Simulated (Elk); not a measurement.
Run report: Al, single-point calculation

The run: single-point calculation of Al (2 atoms in the cell). Method and program: DFT, LDA (Perdew-Wang), all-electron APW+lo, Dirac cores, scalar-relativistic bands; ground state, no spin polarisation (Elk 11.2.3 (patched build)).

The structure derives from a Materials Project entry.

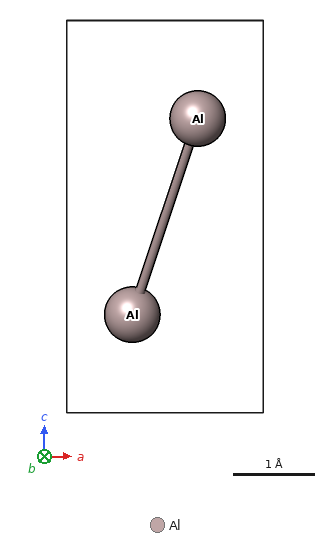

Figure 1. The structure as given in the input (ball-and-stick view of the cell of the calculation, along the b axis). Near neighbours in the crystal (not all of them lie inside the picture): Al has 12 Al at 2.81 to 2.93 Å.

Input file (elk.in)
```
tasks
  0

xctype
  3

rgkmax
  7.5

gmaxvr
  14.0

lmaxapw
  9

lmaxo
  7

lmaxi
  2

nrmtscf
  1.5

lradstp
  4

nempty
  5

epspot
  1e-06

epsengy
  0.0001

maxscl
  150

swidth
  0.002

sppath
  './'

avec
  5.31477035204 0.00000000000 0.00000000000
  -2.65738517602 4.60272614014 0.00000000000
  0.00000000000 0.00000000000 9.19701358963

atoms
  1
  'Al.in'
  2
  0.666666666667 0.333333333333 0.750000000000   0.000 0.000 0.000
  0.333333333333 0.666666666667 0.250000000000   0.000 0.000 0.000

ngridk
  12 12 6
```

Run on 1 thread of Arm Neoverse V2, 24 GiB of memory available, shared host.

Launch command:
```bash
OMP_NUM_THREADS=1 elk
```

Standard output
```
┌─────────────────────────────────┐
│ Elk code version 11.2.3 started │
└─────────────────────────────────┘

┌──────────────────┐
│ Current task : 0 │
└──────────────────┘

Info(findsymcrys): atomic basis shift (lattice) :
  0.5000000000       0.000000000      0.5000000000
See GEOMETRY.OUT for new atomic positions

Warning(gndstate): core states of species 1 leak from the muffin-tin :   0.4989007287E-03

┌──────────────────┐
│ Elk code stopped │
└──────────────────┘
```

INFO.OUT (set-up, first and last loops)
```
┌─────────────────────────┐
│ Elk code version 11.2.3 │
└─────────────────────────┘

All units are atomic (Hartree, Bohr, etc.)

┌─────────────────────────────────────────────────┐
│ Ground-state run starting from atomic densities │
└─────────────────────────────────────────────────┘

Lattice vectors :
   5.314770352       0.000000000       0.000000000
  -2.657385176       4.602726140       0.000000000
   0.000000000       0.000000000       9.197013590

Reciprocal lattice vectors :
   1.182212004      0.6825504186      -0.000000000
   0.000000000       1.365100837       0.000000000
   0.000000000      -0.000000000      0.6831766906

Unit cell volume      :    224.9813235
Brillouin zone volume :    1.102536911

Muffin-tin inner radius fraction :   0.1000000000E-01

Nuclei treated as point charges

Species : 1 (Al)
 parameters loaded from : Al.in
 name : aluminium
 nuclear charge    :   -13.00000000
 electronic charge :    13.00000000
 atomic mass :    49184.33496
 muffin-tin radius :    2.200000000
 number of radial points in muffin-tin :    597
 inner part over the whole radius :   0.9988253821E-02
 number on inner part of muffin-tin    :    421
 approximate nuclear radius :   0.5839653600E-04
 number of mesh points to nuclear radius :    194
 atomic positions (lattice), magnetic fields (Cartesian) :
  1 :   0.16666667  0.33333333  0.25000000    0.00000000  0.00000000  0.00000000
  2 :  -0.16666667 -0.33333333 -0.25000000    0.00000000  0.00000000  0.00000000

Total number of atoms per unit cell :    2
Total muffin-tin volume :    89.20447620
 ratio of muffin-tin to unit cell volume :   0.3964972506

Spin treatment :
 spin-unpolarised

Number of Bravais lattice symmetries :   24
Number of crystal symmetries         :   24
Crystal has inversion symmetry
Real symmetric eigensolver will be used

k-point grid :     12    12     6
k-point offset :    0.000000000       0.000000000       0.000000000
k-point set is reduced with full crystal symmetry group
Total number of k-points :       76

Muffin-tin radius times maximum |G+k| :    7.500000000
 using average radius
Maximum |G+k| for APW functions       :    3.409090909
Maximum (1/2)|G+k|²                   :    5.810950413
Maximum |G| for potential and density :    14.00000000
Constant for pseudocharge density :    8
 order of it for each species :   15
 order of it for pair densities of each species (exact exchange by exxq0 0: 16) :   11
Radial integration step length :    4

G-vector grid sizes :     24    24    42
Number of G-vectors :    10379

Maximum angular momentum used for
 APW functions            :    9
 outer part of muffin-tin :    7
 inner part of muffin-tin :    2

Total nuclear charge    :   -26.00000000
Total core charge       :    8.000000000
Total valence charge    :    18.00000000
Total excess charge     :    0.000000000
Total electronic charge :    26.00000000

Effective Wigner radius, rₛ :    1.273585688

Number of empty states         :     10
Total number of valence states :     20
Total number of core states    :      8

Third-order local-orbitals added for an l without core states : T
Total number of local-orbitals :     40

Exchange-correlation functional :      3     0     0
 Perdew-Wang/Ceperley-Alder, Phys. Rev. B 45, 13244 (1992)
 gradient requirement :    0
 local density approximation (LDA)

Smearing type :    3
 Fermi-Dirac
Smearing width :   0.2000000000E-02
Effective electronic temperature (K) :    631.5500496

Mixing type :    3
 Broyden mixing, J. Phys. A: Math. Gen. 17, L317 (1984)

Kohn-Sham potential initialised from atomic data

┌──────────────────────────────┐
│ Self-consistent loop started │
└──────────────────────────────┘

┌─────────────────┐
│ Loop number : 1 │
└─────────────────┘

Energies :
 Fermi                       :     0.20802199695785
 sum of occupied eigenvalues :     -258.91035098956
 electron kinetic            :      483.61896882681
 core electron kinetic       :      359.21891962489
 Coulomb                     :     -932.27891872374
 Coulomb potential           :     -695.63833276711
 nuclear-nuclear             :     -101.06387284504
 electron-nuclear            :     -969.11685891589
 Hartree                     :      137.90181303718
 Madelung                    :     -584.45975234019
 xc potential                :     -46.890987049251
 exchange                    :     -33.382716697108
 correlation                 :     -1.9764347363613
 electron entropic           :    -0.29683588633351E-03
 total energy                :     -484.01939816629

Charges :
 core                        :    8.000000000
 valence                     :    18.00000000
 interstitial                :    3.566795434
 muffin-tins (core leakage)
  species : 1 (Al)
   atom 1                    :    11.21660228     (  0.5244118556E-03)
   atom 2                    :    11.21660228     (  0.5244118556E-03)
 total in muffin-tins        :    22.43320457
 total calculated charge     :    25.99892966
 total charge                :    26.00000000
 error                       :   0.1070338810E-02

[... loops left out ...]

┌──────────────────┐
│ Loop number : 14 │
└──────────────────┘

Energies :
 Fermi                       :     0.25935235256046
 sum of occupied eigenvalues :     -258.27166839199
 electron kinetic            :      484.19250568111
 core electron kinetic       :      359.29802606379
 Coulomb                     :     -932.63807586826
 Coulomb potential           :     -695.72240145094
 nuclear-nuclear             :     -101.06387284504
 electron-nuclear            :     -969.75384237016
 Hartree                     :      138.17963934694
 Madelung                    :     -584.77687514279
 xc potential                :     -46.741772622167
 exchange                    :     -33.412322214442
 correlation                 :     -1.9772560113025
 electron entropic           :    -0.30095764554773E-03
 total energy                :     -483.83544937053

Charges :
 core                        :    8.000000000
 valence                     :    18.00000000
 interstitial                :    3.542655974
 muffin-tins (core leakage)
  species : 1 (Al)
   atom 1                    :    11.22867201     (  0.4989007287E-03)
   atom 2                    :    11.22867201     (  0.4989007287E-03)
 total in muffin-tins        :    22.45734403
 total calculated charge     :    25.99897586
 total charge                :    26.00000000
 error                       :   0.1024141349E-02

┌──────────────────────────────┐
│ Self-consistent loop stopped │
└──────────────────────────────┘

Warning : core states of species 1 leak from the muffin-tin :   0.4989007287E-03

Wrote STATE.OUT
```

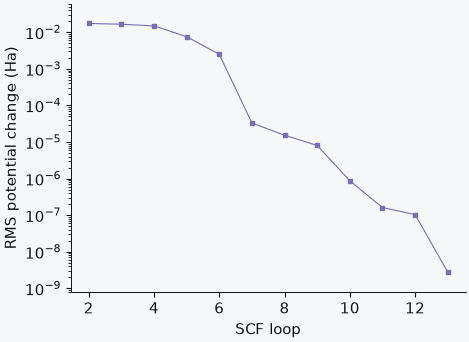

Figure 2. Convergence of the self-consistent field: RMS potential change against the SCF loop. The residual falls at every step.

Key numbers

| quantity | value |
| --- | --- |
| outcome | converged |
| space group (tolerance 0.01 Å) | P6₃/mmc (194) |
| total energy | −483.835449 hartree |
| Fermi energy | 0.259352 hartree |
| wall time | 13 s |
| peak memory | 0.05 GiB |

Warnings of the run: core states of species 1 leak from the muffin-tin.
